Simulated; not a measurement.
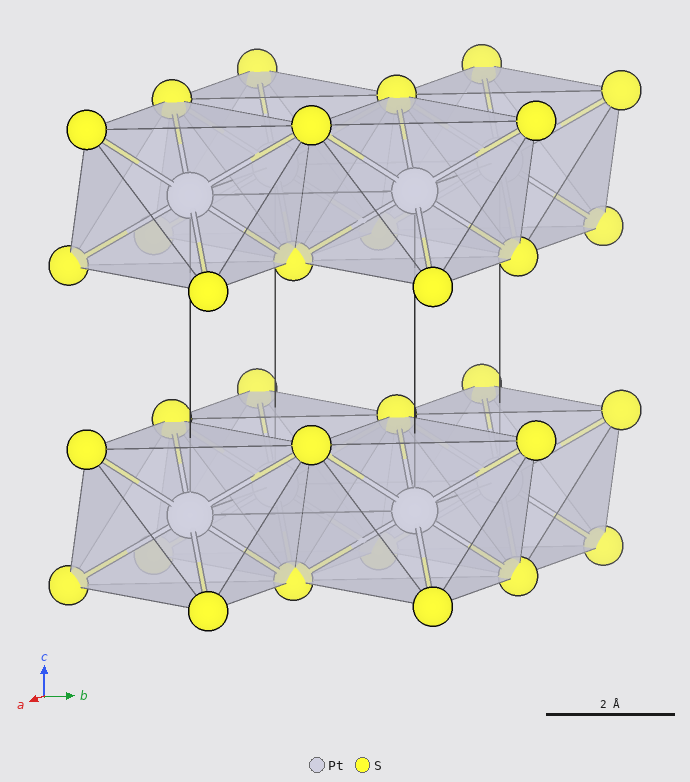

Fig. 1: The structure (polyhedral view of the cell of the calculation, seen slightly off an axis; polyhedra are completed across the faces of the cell).

# Phonon calculation of PtS2

The run: phonon calculation of PtS2 (3 atoms in the cell). Method and program: DFT, r2SCAN, PAW with the program's default frozen-core files, scalar-relativistic; harmonic phonons by finite displacements, no spin polarisation.

The structure derives from an entry of the Crystallography Open Database. It belongs to a series of runs on one base structure; here: zone-centre phonons by PAW under 2 GPa.

**The input**
```yaml
crystal:
  lattice:
    - [3.55116075944, 0.0, 0.0]
    - [-1.77558037972, 3.0753954306, 0.0]
    - [0.0, 0.0, 5.05811594444]
  atoms:
    - { symbol: Pt, position: [0.0, 0.0, 0.0] }
    - { symbol: S, position: [0.333333333333, 0.666666666667, 0.241500038214] }
    - { symbol: S, position: [0.666666666667, 0.333333333333, 0.758499961786] }
kpoints:
  mp_grid: { grid: [8, 8, 6] }
scf:
  occupations: { method: fixed }
hamiltonian:
  xc: r2scan
  pseudopotentials: { kind: paw }
phonons:
  supercell: [1, 1, 1]
```

Run on 1 thread of Arm Neoverse V1, 24 GiB of memory available, shared host.

Run as:
```bash
dft run input.yaml --threads 1 --pin off --max-ram 3072MiB --backend cpu --events-out ev --progress --plain --runs-dir out
```

**Output**
```
Engine: dft, aarch64-unknown-linux-gnu
Pseudopotentials: kind: paw
Pseudopotential: Pt, paw, valence charge 18, recommended cutoff 500 eV (meta_gga), Pt.paw
Pseudopotential: S, paw, valence charge 6, recommended cutoff 500 eV (meta_gga), S.paw
Functional definition: r2SCAN
  parameter k0 = 0.174
  parameter k1 = 0.065
  parameter a1 = 4.9479
  exchange = r2scan_x(k0 = k0, k1 = k1, a1 = a1)
  correlation = r2scan_c
Crystal: 3 atoms, lattice volume = 55.241 Å³
Basis set: ecut = 500 eV, 1459 PW (Γ), exchange–correlation on 135×135×200 points (125 copies of the dense FFT grid, shifted against one another)
Bands: 19, of which v1, the nominal top of the filled ones, is band 15 counted from 1 (14 counted from 0)
Symmetry: 12 space group operations
k-points: 50 of 384
Non-local potential: Pt, projectors of the file, l = 0: 3, l = 1: 2, l = 2: 2, l = 3: 1
Non-local potential: S, projectors of the file, l = 0: 2, l = 1: 2, l = 2: 2
PAW form: soft (Blöchl's): semilocal exchange-correlation on the pseudo side does not see the compensation charge
PAW frozen core: Pt, regenerated for the run's functional (the file was generated under x = pbe(κ = 0.804, μ = 0.2195149727645171), c = pbe(β = 0.06672455060314922))
PAW frozen core: S, regenerated for the run's functional (the file was generated under x = pbe(κ = 0.804, μ = 0.2195149727645171), c = pbe(β = 0.06672455060314922))
PAW one-centre angular grid: Pt, 590 points (default); XC on 160 Gauss nodes
PAW one-centre angular grid: S, 302 points (default); XC on 160 Gauss nodes
Initial density: superposition of atomic densities (neutral atoms: chi_scale 0, normalization atom), corrected by the library's trained network
Initial wavefunctions: pseudopotential atomic-orbital guess
Functional: x = r2scan, c = r2scan; τ floored in thin density (d = 2e-4 eV/Å³)
SCF iter   1: F=—  HF=-14349.704101 eV  |F-HF|=—  |Δ(HF+E_count)|=         —  Δρ=8.64e-3  dr2=3.73e-2  dr2_τ=8.48e-2  ethr=1.77e-3  ⟨swp⟩=5.0  Hψ=4233  notcnv=0  defer=100
preconditioner: auto → Resta (q_TF=auto, 2.464 Å⁻¹)  ε∞=6.3  [insulator: Δε(μ)=0.724 eV  Ē_g=10.201 eV  n_scr=20 (ndim 8)  ℏωp=23.4 eV  f_vac=0.015  ε∞_Penn≈6.3]
SCF iter   2: F=—  HF=-14349.738419 eV  |F-HF|=—  |Δ(HF+E_count)|=   3.43e-2  Δρ=5.11e-3  dr2=5.26e-3  dr2_τ=2.24e-3  ethr=1.24e-4  ⟨swp⟩=2.2  Hψ=1917  notcnv=0  defer=100
SCF iter   3: F=—  HF=-14349.739206 eV  |F-HF|=—  |Δ(HF+E_count)|=   7.87e-4  Δρ=2.81e-3  dr2=1.45e-3  dr2_τ=1.00e-4  ethr=1.75e-5  ⟨swp⟩=2.0  Hψ=1050  notcnv=0  defer=100
SCF iter   4: F=—  HF=-14349.739655 eV  |F-HF|=—  |Δ(HF+E_count)|=   4.49e-4  Δρ=2.66e-4  dr2=2.36e-5  dr2_τ=2.19e-6  ethr=4.85e-6  ⟨swp⟩=3.0  Hψ=1598  notcnv=0  defer=100
SCF iter   5: F=—  HF=-14349.739662 eV  |F-HF|=—  |Δ(HF+E_count)|=   7.09e-6  Δρ=5.89e-5  dr2=2.10e-6  dr2_τ=1.97e-7  ethr=7.86e-8  ⟨swp⟩=2.8  Hψ=1795  notcnv=0  defer=1
SCF iter   6: F=—  HF=-14349.739665 eV  |F-HF|=—  |Δ(HF+E_count)|=   2.92e-6  Δρ=1.12e-5  dr2=5.98e-8  dr2_τ=4.24e-9  ethr=7.00e-9  ⟨swp⟩=2.7  Hψ=1487  notcnv=0
SCF iter   7: F=—  HF=-14349.739665 eV  |F-HF|=—  |Δ(HF+E_count)|=   5.02e-8  Δρ=2.15e-6  dr2=2.25e-9  dr2_τ=1.99e-10  ethr=1.99e-10  ⟨swp⟩=2.0  Hψ=1492  notcnv=0
SCF iter   8: F=—  HF=-14349.739665 eV  |F-HF|=—  |Δ(HF+E_count)|=   1.61e-9  Δρ=4.17e-7  dr2=1.06e-10  dr2_τ=5.86e-12  ethr=7.49e-12  ⟨swp⟩=2.0  Hψ=1499  notcnv=0
SCF iter   9: F=-14349.739665 eV  HF=-14349.739665 eV  |F-HF|=1.82e-12  |Δ(HF+E_count)|=  3.64e-11  Δρ=7.88e-8  dr2=7.75e-12  dr2_τ=2.67e-13  ethr=1.00e-12  ⟨swp⟩=6.0  Hψ=4425  notcnv=0
SCF 1 converged in 9 iterations: F = -14349.739665 eV  dr2 = 7.75e-12
  greatest PAW one-centre occupation: 1.000 electrons in one spin orbital (limit 2), on the Pt atom at site 0 (counted from 0), in its partial waves of l = 0
Initial density: handed on by an earlier stage of this run
Initial wavefunctions: those handed on with the density
iter 1 solved again at ethr=1.00e-12 eV; its pass at ethr=3.10e-3 eV (dr2=7.85e-12 eV) is discarded
SCF iter   1: F=—  HF=-14349.739665 eV  |F-HF|=—  |Δ(HF+E_count)|=         —  Δρ=7.88e-8  dr2=7.75e-12  dr2_τ=2.68e-13  ethr=1.00e-12  ⟨swp⟩=2.0  Hψ=4522  notcnv=0
preconditioner: auto → Resta (q_TF=auto, 2.464 Å⁻¹)  ε∞=6.3  [insulator: Δε(μ)=0.817 eV  Ē_g=10.186 eV  n_scr=20 (ndim 8)  ℏωp=23.4 eV  f_vac=0.014  ε∞_Penn≈6.3]
SCF iter   2: F=-14349.739665 eV  HF=-14349.739665 eV  |F-HF|=0.00e0  |Δ(HF+E_count)|=  9.09e-12  Δρ=5.40e-8  dr2=2.93e-12  dr2_τ=1.09e-13  ethr=1.00e-12  ⟨swp⟩=3.0  Hψ=2438  notcnv=0
SCF 2 converged in 2 iterations: F = -14349.739665 eV  dr2 = 2.93e-12
Symmetry: 2 space group operations
k-points: 114 of 384 (time reversal used)
iter 1 solved again at ethr=1.81e-8 eV; its pass at ethr=3.10e-3 eV (dr2=5.43e-6 eV) is discarded
SCF iter   1: F=—  HF=-14349.739609 eV  |F-HF|=—  |Δ(HF+E_count)|=         —  Δρ=1.37e-4  dr2=5.57e-6  dr2_τ=8.85e-7  ethr=1.81e-8  ⟨swp⟩=3.0  Hψ=12357  notcnv=0  defer=211
SCF iter   2: F=—  HF=-14349.739609 eV  |F-HF|=—  |Δ(HF+E_count)|=   1.81e-7  Δρ=7.77e-5  dr2=1.77e-6  dr2_τ=1.62e-7  ethr=1.81e-8  ⟨swp⟩=2.0  Hψ=3263  notcnv=0  defer=114
SCF iter   3: F=—  HF=-14349.739610 eV  |F-HF|=—  |Δ(HF+E_count)|=   2.68e-7  Δρ=8.46e-6  dr2=4.04e-8  dr2_τ=3.17e-9  ethr=5.90e-9  ⟨swp⟩=2.6  Hψ=3774  notcnv=0  defer=5
SCF iter   4: F=—  HF=-14349.739610 eV  |F-HF|=—  |Δ(HF+E_count)|=   1.02e-8  Δρ=3.03e-6  dr2=5.99e-9  dr2_τ=7.54e-10  ethr=1.35e-10  ⟨swp⟩=2.5  Hψ=3383  notcnv=0  defer=5
SCF iter   5: F=—  HF=-14349.739610 eV  |F-HF|=—  |Δ(HF+E_count)|=   1.55e-9  Δρ=1.15e-6  dr2=8.17e-10  dr2_τ=1.05e-10  ethr=2.00e-11  ⟨swp⟩=2.3  Hψ=3187  notcnv=0  defer=5
SCF iter   6: F=—  HF=-14349.739610 eV  |F-HF|=—  |Δ(HF+E_count)|=  2.47e-10  Δρ=5.65e-7  dr2=2.75e-10  dr2_τ=4.29e-11  ethr=2.72e-12  ⟨swp⟩=2.0  Hψ=3188  notcnv=0  defer=5
SCF iter   7: F=—  HF=-14349.739610 eV  |F-HF|=—  |Δ(HF+E_count)|=  2.91e-11  Δρ=1.66e-7  dr2=1.77e-11  dr2_τ=2.26e-12  ethr=1.00e-12  ⟨swp⟩=2.7  Hψ=3263  notcnv=0  defer=5
SCF iter   8: F=-14349.739610 eV  HF=-14349.739610 eV  |F-HF|=3.64e-12  |Δ(HF+E_count)|=  1.09e-11  Δρ=3.78e-8  dr2=8.50e-13  dr2_τ=9.90e-14  ethr=1.00e-12  ⟨swp⟩=5.0  Hψ=8897  notcnv=0
SCF 3 converged in 8 iterations: F = -14349.739610 eV  dr2 = 8.50e-13
iter 1 solved again at ethr=1.41e-8 eV; its pass at ethr=3.10e-3 eV (dr2=4.23e-6 eV) is discarded
SCF iter   1: F=—  HF=-14349.739631 eV  |F-HF|=—  |Δ(HF+E_count)|=         —  Δρ=1.08e-4  dr2=4.78e-6  dr2_τ=4.88e-7  ethr=1.41e-8  ⟨swp⟩=3.2  Hψ=11253  notcnv=0  defer=228
preconditioner: auto → Resta (q_TF=auto, 2.464 Å⁻¹)  ε∞=6.3  [insulator: Δε(μ)=0.812 eV  Ē_g=10.184 eV  n_scr=20 (ndim 8)  ℏωp=23.4 eV  f_vac=0.014  ε∞_Penn≈6.3]
SCF iter   2: F=—  HF=-14349.739631 eV  |F-HF|=—  |Δ(HF+E_count)|=   5.90e-7  Δρ=5.79e-5  dr2=9.44e-7  dr2_τ=1.59e-7  ethr=1.41e-8  ⟨swp⟩=2.8  Hψ=3240  notcnv=0  defer=114
SCF iter   3: F=—  HF=-14349.739632 eV  |F-HF|=—  |Δ(HF+E_count)|=   1.16e-6  Δρ=2.17e-5  dr2=1.98e-7  dr2_τ=3.71e-8  ethr=3.15e-9  ⟨swp⟩=2.1  Hψ=3524  notcnv=0  defer=5
SCF iter   4: F=—  HF=-14349.739632 eV  |F-HF|=—  |Δ(HF+E_count)|=   1.87e-8  Δρ=3.64e-6  dr2=6.10e-9  dr2_τ=1.71e-10  ethr=6.58e-10  ⟨swp⟩=2.9  Hψ=3423  notcnv=0  defer=5
SCF iter   5: F=—  HF=-14349.739632 eV  |F-HF|=—  |Δ(HF+E_count)|=   2.55e-9  Δρ=7.09e-7  dr2=2.81e-10  dr2_τ=1.17e-11  ethr=2.03e-11  ⟨swp⟩=2.6  Hψ=3851  notcnv=0  defer=5
SCF iter   6: F=—  HF=-14349.739632 eV  |F-HF|=—  |Δ(HF+E_count)|=  1.42e-10  Δρ=1.73e-7  dr2=2.97e-11  dr2_τ=2.37e-12  ethr=1.00e-12  ⟨swp⟩=2.2  Hψ=3166  notcnv=0  defer=5
SCF iter   7: F=—  HF=-14349.739632 eV  |F-HF|=—  |Δ(HF+E_count)|=  1.82e-12  Δρ=8.75e-8  dr2=7.52e-12  dr2_τ=8.03e-13  ethr=1.00e-12  ⟨swp⟩=6.0  Hψ=9507  notcnv=0
SCF iter   8: F=-14349.739632 eV  HF=-14349.739632 eV  |F-HF|=1.46e-11  |Δ(HF+E_count)|=  1.27e-11  Δρ=2.32e-8  dr2=2.75e-13  dr2_τ=3.00e-14  ethr=1.00e-12  ⟨swp⟩=5.0  Hψ=8293  notcnv=0
SCF 4 converged in 8 iterations: F = -14349.739632 eV  dr2 = 2.75e-13
iter 1 solved again at ethr=3.06e-12 eV; its pass at ethr=3.10e-3 eV (dr2=9.17e-10 eV) is discarded
SCF iter   1: F=—  HF=-14349.739633 eV  |F-HF|=—  |Δ(HF+E_count)|=         —  Δρ=1.72e-6  dr2=8.13e-10  dr2_τ=2.33e-9  ethr=3.06e-12  ⟨swp⟩=3.6  Hψ=11507  notcnv=0  defer=114
preconditioner: auto → Resta (q_TF=auto, 2.464 Å⁻¹)  ε∞=6.3  [insulator: Δε(μ)=0.820 eV  Ē_g=10.189 eV  n_scr=20 (ndim 8)  ℏωp=23.4 eV  f_vac=0.014  ε∞_Penn≈6.3]
SCF iter   2: F=—  HF=-14349.739633 eV  |F-HF|=—  |Δ(HF+E_count)|=  7.44e-10  Δρ=9.76e-7  dr2=2.05e-10  dr2_τ=9.01e-12  ethr=2.71e-12  ⟨swp⟩=2.7  Hψ=3324  notcnv=0  defer=114
SCF iter   3: F=—  HF=-14349.739633 eV  |F-HF|=—  |Δ(HF+E_count)|=  5.09e-11  Δρ=2.06e-7  dr2=2.92e-11  dr2_τ=4.78e-12  ethr=1.00e-12  ⟨swp⟩=2.0  Hψ=3355  notcnv=0  defer=114
SCF iter   4: F=-14349.739633 eV  HF=-14349.739633 eV  |F-HF|=5.46e-12  |Δ(HF+E_count)|=  3.64e-12  Δρ=5.74e-8  dr2=2.09e-12  dr2_τ=2.38e-13  ethr=1.00e-12  ⟨swp⟩=5.7  Hψ=9141  notcnv=0
SCF 5 converged in 4 iterations: F = -14349.739633 eV  dr2 = 2.09e-12
SCF converged after 2 iterations
Free energy (F): -14349.739665 eV
Harris-Foulkes:  -14349.739665 eV  (|F-HF|=0.00e0)
Internal energy: -14349.739665 eV  (E = F + TS)
E sigma→0 (E₀):  -14349.739665 eV
Fermi energy:    10.666262 eV
--- Per-component energies (eV) ---
  E_band       = -344.906234
  E_kinetic    = 850.039254
  E_local      = -3065.658413  (includes V_loc(G=0)·N_el)
  E_nonlocal   = 256.742672
  E_hartree    = 1208.557468
  E_xc         = -433.663007
  E_vxc        = -526.767639  (∫ρ·V_xc dr)
  E_paw        = -10697.920546  (= ΣΔE_a)
  E_vpaw       = -306.809778  (= ΣTr[D̂ρ^β])
  E_aug_tail   = 0.000158  (compensation charges beyond the density's cutoff)
  E_vtau       = 30.432544  (kinetic-family band-sum trace: ∫τ·v_τ [+ j·A + Jᵃ·Aᵃ] dr)
  E_ewald      = -2467.386223
  E_core_change = -0.451028  (= ΣΔE_core)
  E_smearing   = -0.000000  (= −TS)
  E_closure    = 0.000000  (closes the sum)
  Σ components = -14349.739665   (vs F -14349.739665, Δ=0.00e0)
--- Forces (eV/Å), atoms counted from 1 ---
  atom   1  Pt     0.00000000     0.00000000     0.00000000
  atom   2  S      0.00000000    -0.00000000    -0.00038745
  atom   3  S      0.00000000     0.00000000     0.00038745
  max |Σ_I F_I| component: 5.42e-20 eV/Å
--- Band table (eV; the first three rows and the last of 50) ---
  k-point 0: bands = ["-90.9372", "-44.5466", "-44.5466", "-44.4478", "-5.2496", "-2.2407", "3.4802", "3.8410", "3.8410", "6.6500", "6.6500", "8.4988", "9.5004", "9.5004", "10.6663", "12.8604", "12.8604", "15.7239", "16.6956"]
  k-point 1: bands = ["-90.9372", "-44.5466", "-44.5466", "-44.4478", "-5.1670", "-2.4512", "3.7995", "3.8484", "3.8484", "6.6435", "6.6435", "8.4311", "9.4302", "9.4302", "10.3242", "13.0051", "13.0051", "15.8756", "17.1387"]
  k-point 2: bands = ["-90.9372", "-44.5466", "-44.5466", "-44.4478", "-4.9677", "-2.8788", "3.8633", "3.8633", "4.5007", "6.6309", "6.6309", "8.1675", "9.2987", "9.2987", "9.7444", "13.3012", "13.3012", "16.3197", "17.9312"]
  k-point 49: bands = ["-90.9367", "-44.5661", "-44.5599", "-44.4443", "-3.1318", "-2.9551", "3.6519", "4.1702", "4.8385", "5.9174", "6.2237", "7.0421", "7.1299", "8.5592", "8.6424", "12.6857", "13.0972", "17.6672", "18.2900"]
--- Phonons: 3 displaced members + reference (amplitude 0.0025 Å, Σ member SCF iterations 20) ---
  symmetry images taken by strict's conditions (phonons.symmetry_images: auto; settled by no image being taken that strict refuses)
  ASR residual: 1.935e-4 → 0.000e0 eV/Å²; symmetrization residual: 5.638e-5 eV/Å²
  largest component of a force at the reference: 3.9e-4 eV/Å
  ASR residual per site (eV/Å²): 1.94e-4 1.90e-4 1.90e-4
  Γ frequencies (cm⁻¹): 0.00 0.00 0.00 307.71 307.71 311.39 311.39 329.13 346.09
  density of states and harmonic sums: on the 20×20×12 q-mesh, interpolated from the force constants of a 1×1×1 supercell (no non-analytic term)
  largest difference from the sums on the solved wave vectors: F 4.86e-1 eV, S 7.43e-4 and C_V 2.58e-4 eV/K
  zero-point energy: 0.136442 eV/cell   skipped modes (ω ≤ 0): 21, of them read as no rigid motion or as one in doubt: 18 (6.875e-3 modes/cell left out, lowest 0.00 cm⁻¹)   left out of the sums: 8.33e-4 of the cell's modes: C_V's classical limit lies that fraction below 3 k_B per atom; for a crystal, a wire or a layer, F and S can be off by more, and a phonons.interpolated_qmesh denser along its periods is the remedy for the sampling
```

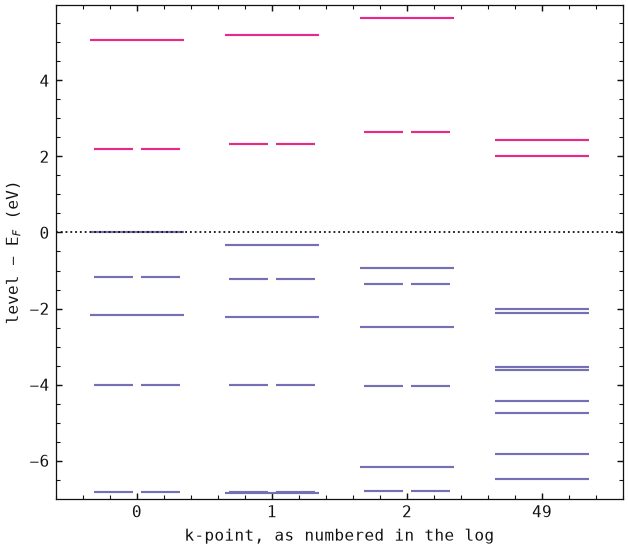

Fig. 2: Kohn–Sham levels near the Fermi level (dotted) at the few k-points that the log prints; levels within 0.02 eV of each other stand side by side. Among these points the highest filled and lowest empty levels are 2.02 eV apart; the gap on the full mesh, 0.82 eV, has an edge at a point that isn't printed.

**Key numbers**

| quantity | value |
| --- | --- |
| outcome | converged |
| space group (tolerance 0.01 Å) | P-3m1 (164) |
| electrons treated | 30 |
| free energy | −14349.7397 eV |
| Fermi energy | 10.666 eV |
| gap on the k-point mesh | 0.82 eV |
| largest force (length of the vector) | under 0.001 eV/Å |
| wall time | 81 s |
| peak memory | 0.66 GiB |

Spin–orbit coupling is left out, which matters for Pt.
